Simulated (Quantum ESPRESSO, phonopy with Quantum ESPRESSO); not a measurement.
# BAs (F-43m): a volume series of phonon spectra, part 7 of 8

Aim: how the vibrations of BAs shift with volume, and the expansion that follows.

What experiment has found for this phase:
- volume expansion coefficient 11.55 1e-6/K near room temperature (given in “Basic Physical Properties of Cubic Boron Arsenide (three times its linear coefficient)”, 2019, arxiv:1911.11281)
- volume expansion coefficient 10.8 1e-6/K near room temperature (given in “Thermal expansion coefficients of high thermal conducting BAs and BP materials (three times its linear coefficient)”, 2019, arxiv:1906.04101)

Quantum ESPRESSO 7.5; DFT LDA, scalar-relativistic, plane waves, GBRV ultrasoft pseudopotentials.

So far. Step 13 (Ground state at this cell, V/V0 0.985): The run ends at a pressure of 2.25 GPa. Step 14 (Zone-centre response): The Born charges sum to zero within 4.4e-4 e; the rest is removed before use. Acoustic frequencies in this log differ from zero by the error of the sum rule, which ph.x does not impose.

**15. A displaced supercell**

One atom (for the harmonic constants) or a pair of atoms (for the cubic ones) is moved by a few hundredths of an ångström; the forces on all atoms give a column of force constants. The threshold is tight because the forces are small.

System of this step: BAs. The cell holds 54 atoms: 27 B and 27 As. Cell: a = 10.010 Å, b = 10.010 Å, c = 10.010 Å, α = 60.0°, β = 60.0°, γ = 60.0°. It derives from BAs, repeated 3×3×3.

disp-00001.in reads:

```
&CONTROL
  calculation = 'scf'
  prefix      = 'x'
  outdir      = './tmp'
  pseudo_dir  = './pseudo'
  tprnfor     = .true.
  disk_io     = 'none'
/
&SYSTEM
  ibrav       = 0
  nat         = 54
  ntyp        = 2
  ecutwfc     = 30.0
  ecutrho     = 180.0
  occupations = 'fixed'
  nbnd        = 110
/
&ELECTRONS
  conv_thr         = 1.0d-11
  mixing_beta      = 0.7
  electron_maxstep = 100
/
ATOMIC_SPECIES
 B      10.8100  B.upf
 As     74.9216  As.upf
CELL_PARAMETERS angstrom
     0.000000000    7.078034355    7.078034355
     7.078034355    0.000000000    7.078034355
     7.078034355    7.078034355    0.000000000
ATOMIC_POSITIONS crystal
 B      0.001998032   0.000000000   0.000000000
 B      0.333333333   0.000000000   0.000000000
 B      0.666666667   0.000000000   0.000000000
 B      0.000000000   0.333333333   0.000000000
 B      0.333333333   0.333333333   0.000000000
 B      0.666666667   0.333333333   0.000000000
 B      0.000000000   0.666666667   0.000000000
 B      0.333333333   0.666666667   0.000000000
 B      0.666666667   0.666666667   0.000000000
 B      0.000000000   0.000000000   0.333333333
 B      0.333333333   0.000000000   0.333333333
 B      0.666666667   0.000000000   0.333333333
 B      0.000000000   0.333333333   0.333333333
 B      0.333333333   0.333333333   0.333333333
 B      0.666666667   0.333333333   0.333333333
 B      0.000000000   0.666666667   0.333333333
 B      0.333333333   0.666666667   0.333333333
 B      0.666666667   0.666666667   0.333333333
 B      0.000000000   0.000000000   0.666666667
 B      0.333333333   0.000000000   0.666666667
 B      0.666666667   0.000000000   0.666666667
 B      0.000000000   0.333333333   0.666666667
 B      0.333333333   0.333333333   0.666666667
 B      0.666666667   0.333333333   0.666666667
 B      0.000000000   0.666666667   0.666666667
 B      0.333333333   0.666666667   0.666666667
 B      0.666666667   0.666666667   0.666666667
 As     0.083333333   0.083333333   0.083333333
 As     0.416666667   0.083333333   0.083333333
 As     0.750000000   0.083333333   0.083333333
 As     0.083333333   0.416666667   0.083333333
 As     0.416666667   0.416666667   0.083333333
 As     0.750000000   0.416666667   0.083333333
 As     0.083333333   0.750000000   0.083333333
 As     0.416666667   0.750000000   0.083333333
 As     0.750000000   0.750000000   0.083333333
 As     0.083333333   0.083333333   0.416666667
 As     0.416666667   0.083333333   0.416666667
 As     0.750000000   0.083333333   0.416666667
 As     0.083333333   0.416666667   0.416666667
 As     0.416666667   0.416666667   0.416666667
 As     0.750000000   0.416666667   0.416666667
 As     0.083333333   0.750000000   0.416666667
 As     0.416666667   0.750000000   0.416666667
 As     0.750000000   0.750000000   0.416666667
 As     0.083333333   0.083333333   0.750000000
 As     0.416666667   0.083333333   0.750000000
 As     0.750000000   0.083333333   0.750000000
 As     0.083333333   0.416666667   0.750000000
 As     0.416666667   0.416666667   0.750000000
 As     0.750000000   0.416666667   0.750000000
 As     0.083333333   0.750000000   0.750000000
 As     0.416666667   0.750000000   0.750000000
 As     0.750000000   0.750000000   0.750000000
K_POINTS automatic
 3 3 3 0 0 0
```

On the command line:

```bash
OMP_NUM_THREADS=1 mpirun -n 4 pw.x -nk 4 -in disp-00001.in > disp-00001.out
```

The program printed:

```text
[banner, memory and clock lines left out]
Program PWSCF v.7.5

     Message from routine setup:
     using ibrav=0 with symmetry is DISCOURAGED, use correct ibrav instead

     G-vector sticks info

     bravais-lattice index     =            0
     lattice parameter (alat)  =      18.9159  a.u.
     unit-cell volume          =    4785.9108 (a.u.)^3
     number of atoms/cell      =           54
     number of atomic types    =            2
     number of electrons       =       216.00
[...]
atom    1 type  1   force =    -0.00038635   -0.00995592   -0.00995592
     atom    2 type  1   force =     0.00023665    0.00033586    0.00033586
     atom    3 type  1   force =    -0.00023299    0.00032095    0.00032095
[...]
atom   53 type  2   force =     0.00008520   -0.00001521   -0.00001521
     atom   54 type  2   force =     0.00000009   -0.00002416   -0.00002416

     Total force =     0.016677     Total SCF correction =     0.000001
     Message from routine punch:
     Nothing written, as per user request (disk_io='none')
[key lines of the parts left out:]
!    total energy              =   -1247.13894952 Ry
convergence has been achieved in  18 iterations
```

It took 9.1 min on 4 MPI ranks of Arm Neoverse V1, shared host; 36 min of CPU time.

**16. Phonons, V/V0 0.985**

This step: DFT LDA, scalar-relativistic, plane waves, GBRV ultrasoft pseudopotentials (phonopy with Quantum ESPRESSO 4.10.0 / 7.5).

Run time: 9.1 min. Hardware: 8 threads.

No mode is imaginary beyond numerical noise along the path. The highest zone-centre mode (no LO–TO term) moved by +1.6 % for a volume change of -1.5 %.

The time given is that of the 2 pw.x runs on displaced cells behind this step, not all of which are shown.

**17. Ground state at this cell, V/V0 1.03**

A tight ground state at this cell gives the energy and pressure of this member.

This step: DFT LDA, scalar-relativistic, plane waves, GBRV ultrasoft pseudopotentials (Quantum ESPRESSO 7.5).

System of this step: BAs. Symmetry: F-43m, No. 216, cubic system. Conventional cell: a = 4.789 Å, b = 4.789 Å, c = 4.789 Å, α = 90.00°, β = 90.00°, γ = 90.00°. Nearest to B lie 4 As at 2.07 Å. As has 4 B at 2.07 Å nearest. Farther neighbours are not listed.

scf.in reads:

```
&CONTROL
  calculation = 'scf'
  prefix      = 'x'
  outdir      = './tmp'
  pseudo_dir  = './pseudo'
  tprnfor     = .true.
  tstress     = .true.
/
&SYSTEM
  ibrav       = 0
  nat         = 2
  ntyp        = 2
  ecutwfc     = 30.0
  ecutrho     = 180.0
  occupations = 'fixed'
  nbnd        = 6
/
&ELECTRONS
  conv_thr         = 1.0d-12
  mixing_beta      = 0.7
  electron_maxstep = 100
/
ATOMIC_SPECIES
 B      10.8100  B.upf
 As     74.9216  As.upf
CELL_PARAMETERS angstrom
     0.000000000    2.394740227    2.394740227
     2.394740227    0.000000000    2.394740227
     2.394740227    2.394740227    0.000000000
ATOMIC_POSITIONS crystal
 B      0.000000000   0.000000000   0.000000000
 As     0.250000000   0.250000000   0.250000000
K_POINTS automatic
 12 12 12 0 0 0
```

On the command line:

```bash
OMP_NUM_THREADS=1 mpirun -n 8 pw.x -nk 8 -in scf.in > scf.out
```

The program printed:

```text
[banner, memory and clock lines left out]
Program PWSCF v.7.5

     Message from routine setup:
     using ibrav=0 with symmetry is DISCOURAGED, use correct ibrav instead

     G-vector sticks info

     bravais-lattice index     =            0
     lattice parameter (alat)  =       6.3999  a.u.
     unit-cell volume          =     185.3539 (a.u.)^3
     number of atoms/cell      =            2
     number of atomic types    =            2
     number of electrons       =         8.00
[...]
atom    2 type  2   force =     0.00000000    0.00000000    0.00000000

     Total force =     0.000000     Total SCF correction =     0.000000

     Computing stress (Cartesian axis) and pressure

          total   stress  (Ry/bohr**3)                   (kbar)     P=      -42.01
[...]
-0.00000000  -0.00028557  -0.00000000           -0.00      -42.01       -0.00
   0.00000000  -0.00000000  -0.00028557            0.00       -0.00      -42.01

     XML data file, charge density, pseudopotentials, collected wavefunctions
[key lines of the parts left out:]
!    total energy              =     -46.19018709 Ry
convergence has been achieved in  10 iterations
```

Run time: 1.8 s. Hardware: 8 MPI ranks.

The run ends at a pressure of -4.20 GPa.

**18. Born charges and dielectric tensor**

In a polar crystal the Born charges and ε∞ give the long-range dipole term that a finite supercell misses.

ph.in reads:

```
phonons
&INPUTPH
  prefix = 'x'
  outdir = './tmp'
  fildyn = 'x.dyn'
  tr2_ph = 1.0d-18
  epsil  = .true.
/
0.000000000 0.000000000 0.000000000
```

scf.in is that of step 17.

On the command line:

```bash
OMP_NUM_THREADS=1 mpirun -n 8 ph.x -nk 8 -in ph.in > ph.out
```

The program printed:

```text
[banner, memory and clock lines left out]
Program PHONON v.7.5

     ./tmp/x.save/

     IMPORTANT: XC functional enforced from input :
     Exchange-correlation= PZ
                           (   1   1   0   0   0   0   0)
     Any further DFT definition will be discarded
     Please, verify this is what you really want

     G-vector sticks info

     Reading collected, re-writing distributed wavefunctions in ./tmp/

     Number and degeneracy of irreps per q-point
       N         xq(1)         xq(2)         xq(3)   N irreps
[...]
freq (    1) =      -0.325726 [THz] =     -10.865064 [cm-1]
     freq (    2) =      -0.325726 [THz] =     -10.865064 [cm-1]
     freq (    3) =      -0.325726 [THz] =     -10.865064 [cm-1]
     freq (    4) =      20.470529 [THz] =     682.823358 [cm-1]
     freq (    5) =      20.470529 [THz] =     682.823358 [cm-1]
     freq (    6) =      20.470529 [THz] =     682.823358 [cm-1]
 **************************************************************************

     Mode symmetry, T_d (-43m)  point group:

     freq (   1-   3) =        -10.9  [cm-1]   --> T_2  G_15 P_4   I+R
     freq (   4-   6) =        682.8  [cm-1]   --> T_2  G_15 P_4   I+R
```

Elapsed: 15 s, on 8 MPI ranks; 2 min of CPU time.

The Born charges sum to zero within 3.6e-4 e; the rest is removed before use. Acoustic frequencies in this log differ from zero by the error of the sum rule, which ph.x does not impose.

**19. A displaced supercell**

One atom (for the harmonic constants) or a pair of atoms (for the cubic ones) is moved by a few hundredths of an ångström; the forces on all atoms give a column of force constants. The threshold is tight because the forces are small.

System of this step: BAs. The cell holds 54 atoms: 27 B and 27 As. Cell: a = 10.160 Å, b = 10.160 Å, c = 10.160 Å, α = 60.0°, β = 60.0°, γ = 60.0°. It derives from BAs, repeated 3×3×3.

Edit disp-00001.in of step 15 so:

```diff
@@ -26,7 +26,7 @@
 CELL_PARAMETERS angstrom
-     0.000000000    7.078034355    7.078034355
-     7.078034355    0.000000000    7.078034355
-     7.078034355    7.078034355    0.000000000
+     0.000000000    7.184220682    7.184220682
+     7.184220682    0.000000000    7.184220682
+     7.184220682    7.184220682    0.000000000
 ATOMIC_POSITIONS crystal
- B      0.001998032   0.000000000   0.000000000
+ B      0.001968500   0.000000000   0.000000000
  B      0.333333333   0.000000000   0.000000000
```

On the command line:

```bash
OMP_NUM_THREADS=1 mpirun -n 4 pw.x -nk 4 -in disp-00001.in > disp-00001.out
```

The program printed:

```text
[banner, memory and clock lines left out]
Program PWSCF v.7.5

     Message from routine setup:
     using ibrav=0 with symmetry is DISCOURAGED, use correct ibrav instead

     G-vector sticks info

     bravais-lattice index     =            0
     lattice parameter (alat)  =      19.1997  a.u.
     unit-cell volume          =    5004.5564 (a.u.)^3
     number of atoms/cell      =           54
     number of atomic types    =            2
     number of electrons       =       216.00
[...]
atom    1 type  1   force =    -0.00033639   -0.00892729   -0.00892729
     atom    2 type  1   force =     0.00021182    0.00029196    0.00029196
     atom    3 type  1   force =    -0.00020763    0.00027804    0.00027804
[...]
atom   53 type  2   force =     0.00007763   -0.00001081   -0.00001081
     atom   54 type  2   force =     0.00000008   -0.00002367   -0.00002367

     Total force =     0.014864     Total SCF correction =     0.000002
     Message from routine punch:
     Nothing written, as per user request (disk_io='none')
[key lines of the parts left out:]
!    total energy              =   -1247.13275140 Ry
convergence has been achieved in  17 iterations
```

Elapsed: 8.9 min, on 4 MPI ranks.

**20. Lattice dynamics at this volume, V/V0 1.03**

This step: DFT LDA, scalar-relativistic, plane waves, GBRV ultrasoft pseudopotentials (phonopy with Quantum ESPRESSO 4.10.0 / 7.5).

The job ended after 9.5 min (8 threads).

Phonopy, LO-TO term from ph.x's tensors. Phonon branches along the path, in cm⁻¹:

```
    point  branch 1  branch 2  branch 3  branch 4  branch 5  branch 6
        Γ         0         0         0       683       683       686
        X       188       188       311       604       604       716
        U       185       240       283       610       618       701
jump to K       185       240       283       610       618       701
        Γ         0         0         0       683       683       686
        L       138       138       301       653       653       689
        W       211       247       266       603       625       694
        X       188       188       311       604       604       716
```

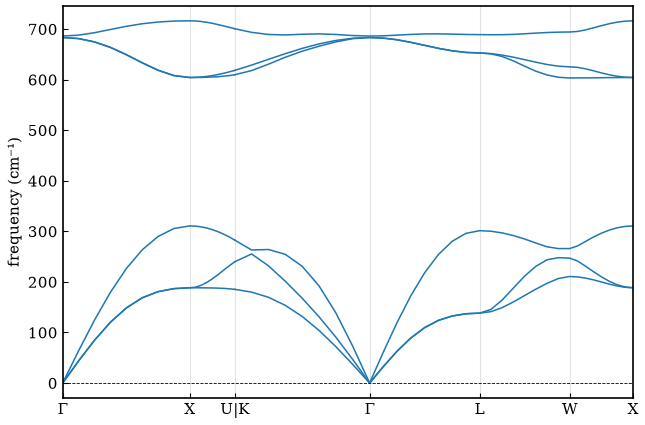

Phonon branches along the path.

No mode is imaginary beyond numerical noise along the path. The highest zone-centre mode (no LO–TO term) moved by -3.0 % for a volume change of +3.0 %.

The time given is that of the 2 pw.x runs on displaced cells behind this step, not all of which are shown.

**21. Self-consistent run, V/V0 0.97**

A tight ground state at this cell gives the energy and pressure of this member.

This step: DFT LDA, scalar-relativistic, plane waves, GBRV ultrasoft pseudopotentials (Quantum ESPRESSO 7.5).

System of this step: BAs. It takes space group F-43m (No. 216, cubic). Conventional cell: a = 4.695 Å, b = 4.695 Å, c = 4.695 Å, α = 90.00°, β = 90.00°, γ = 90.00°. Nearest to B lie 4 As at 2.03 Å. Nearest to As lie 4 B at 2.03 Å. Farther neighbours are not listed.

Edit scf.in of step 18 so:

```diff
@@ -26,5 +26,5 @@
 CELL_PARAMETERS angstrom
-     0.000000000    2.394740227    2.394740227
-     2.394740227    0.000000000    2.394740227
-     2.394740227    2.394740227    0.000000000
+     0.000000000    2.347307102    2.347307102
+     2.347307102    0.000000000    2.347307102
+     2.347307102    2.347307102    0.000000000
 ATOMIC_POSITIONS crystal
```

On the command line:

```bash
OMP_NUM_THREADS=1 mpirun -n 8 pw.x -nk 8 -in scf.in > scf.out
```

The program printed:

```text
[banner, memory and clock lines left out]
Program PWSCF v.7.5

     Message from routine setup:
     using ibrav=0 with symmetry is DISCOURAGED, use correct ibrav instead

     G-vector sticks info

     bravais-lattice index     =            0
     lattice parameter (alat)  =       6.2731  a.u.
     unit-cell volume          =     174.5566 (a.u.)^3
     number of atoms/cell      =            2
     number of atomic types    =            2
     number of electrons       =         8.00
[...]
atom    2 type  2   force =     0.00000000    0.00000000    0.00000000

     Total force =     0.000000     Total SCF correction =     0.000000

     Computing stress (Cartesian axis) and pressure

          total   stress  (Ry/bohr**3)                   (kbar)     P=       47.48
[...]
-0.00000000   0.00032275  -0.00000000           -0.00       47.48       -0.00
  -0.00000000  -0.00000000   0.00032275           -0.00       -0.00       47.48

     XML data file, charge density, pseudopotentials, collected wavefunctions
[key lines of the parts left out:]
!    total energy              =     -46.18964229 Ry
convergence has been achieved in  11 iterations
```

Wall time 1.8 s (8 MPI ranks); 13 s of CPU time.

The run ends at a pressure of 4.75 GPa.

**22. Born charges and dielectric tensor**

In a polar crystal the Born charges and ε∞ give the long-range dipole term that a finite supercell misses.

ph.in is that of step 18.

scf.in is that of step 21.

On the command line:

```bash
OMP_NUM_THREADS=1 mpirun -n 8 ph.x -nk 8 -in ph.in > ph.out
```

The program printed:

```text
[banner, memory and clock lines left out]
Program PHONON v.7.5

     ./tmp/x.save/

     IMPORTANT: XC functional enforced from input :
     Exchange-correlation= PZ
                           (   1   1   0   0   0   0   0)
     Any further DFT definition will be discarded
     Please, verify this is what you really want

     G-vector sticks info

     Reading collected, re-writing distributed wavefunctions in ./tmp/

     Number and degeneracy of irreps per q-point
       N         xq(1)         xq(2)         xq(3)   N irreps
[...]
freq (    1) =      -0.247138 [THz] =      -8.243629 [cm-1]
     freq (    2) =      -0.247138 [THz] =      -8.243629 [cm-1]
     freq (    3) =      -0.247138 [THz] =      -8.243629 [cm-1]
     freq (    4) =      21.778145 [THz] =     726.440709 [cm-1]
     freq (    5) =      21.778145 [THz] =     726.440709 [cm-1]
     freq (    6) =      21.778145 [THz] =     726.440709 [cm-1]
 **************************************************************************

     Mode symmetry, T_d (-43m)  point group:

     freq (   1-   3) =         -8.2  [cm-1]   --> T_2  G_15 P_4   I+R
     freq (   4-   6) =        726.4  [cm-1]   --> T_2  G_15 P_4   I+R
```

Elapsed: 14 s, on 8 MPI ranks.

ε∞:

```
9.58 0.00 0.00
0.00 9.58 0.00
0.00 0.00 9.58
```

The Born charges sum to zero within 7.5e-4 e; the rest is removed before use. Acoustic frequencies in this log differ from zero by the error of the sum rule, which ph.x does not impose.

**23. A displaced supercell**

One atom (for the harmonic constants) or a pair of atoms (for the cubic ones) is moved by a few hundredths of an ångström; the forces on all atoms give a column of force constants. The threshold is tight because the forces are small.

System of this step: BAs. The cell holds 54 atoms: 27 B and 27 As. Its edges and angles: a = 9.959 Å, b = 9.959 Å, c = 9.959 Å, α = 60.0°, β = 60.0°, γ = 60.0°. It derives from BAs, repeated 3×3×3.

Edit disp-00001.in of step 19 so:

```diff
@@ -26,7 +26,7 @@
 CELL_PARAMETERS angstrom
-     0.000000000    7.184220682    7.184220682
-     7.184220682    0.000000000    7.184220682
-     7.184220682    7.184220682    0.000000000
+     0.000000000    7.041921307    7.041921307
+     7.041921307    0.000000000    7.041921307
+     7.041921307    7.041921307    0.000000000
 ATOMIC_POSITIONS crystal
- B      0.001968500   0.000000000   0.000000000
+ B      0.002008278   0.000000000   0.000000000
  B      0.333333333   0.000000000   0.000000000
```

On the command line:

```bash
OMP_NUM_THREADS=1 mpirun -n 4 pw.x -nk 4 -in disp-00001.in > disp-00001.out
```

The program printed:

```text
[banner, memory and clock lines left out]
Program PWSCF v.7.5

     Message from routine setup:
     using ibrav=0 with symmetry is DISCOURAGED, use correct ibrav instead

     G-vector sticks info

     bravais-lattice index     =            0
     lattice parameter (alat)  =      18.8194  a.u.
     unit-cell volume          =    4713.0289 (a.u.)^3
     number of atoms/cell      =           54
     number of atomic types    =            2
     number of electrons       =       216.00
[...]
atom    1 type  1   force =    -0.00040387   -0.01033103   -0.01033103
     atom    2 type  1   force =     0.00024510    0.00035255    0.00035255
     atom    3 type  1   force =    -0.00024166    0.00033728    0.00033728
[...]
atom   53 type  2   force =     0.00008793   -0.00001675   -0.00001675
     atom   54 type  2   force =     0.00000009   -0.00002433   -0.00002433

     Total force =     0.017344     Total SCF correction =     0.000003
     Message from routine punch:
     Nothing written, as per user request (disk_io='none')
[key lines of the parts left out:]
!    total energy              =   -1247.11824734 Ry
convergence has been achieved in  18 iterations
```

The job ended after 9 min (4 MPI ranks).

**24. Phonons, V/V0 0.97**

This step: DFT LDA, scalar-relativistic, plane waves, GBRV ultrasoft pseudopotentials (phonopy with Quantum ESPRESSO 4.10.0 / 7.5).

The job ended after 9 min (8 threads).

No mode is imaginary beyond numerical noise along the path. The highest zone-centre mode (no LO–TO term) moved by +3.2 % for a volume change of -3.0 %.

The time given is that of the 2 pw.x runs on displaced cells behind this step, not all of which are shown.

(Part 7 of 8 ends here.)

[Logs are printed without paths, hosts, clocks, repeated set-up lines and the standing remarks that a program may print on its own settings, such as how far it seeks lower states.]

[Hosts, paths, dates, database ids (printed as entryN), source tags and the programs' standing remarks are cut or masked in the printed files.]

[A step with changed settings may run another functional than the one named; its input shows which.]

[Pressures of single members of a volume series are the stress at the run's cutoff; with an incomplete basis they can lie off −dE/dV of the same runs, and they are not shown converged.]
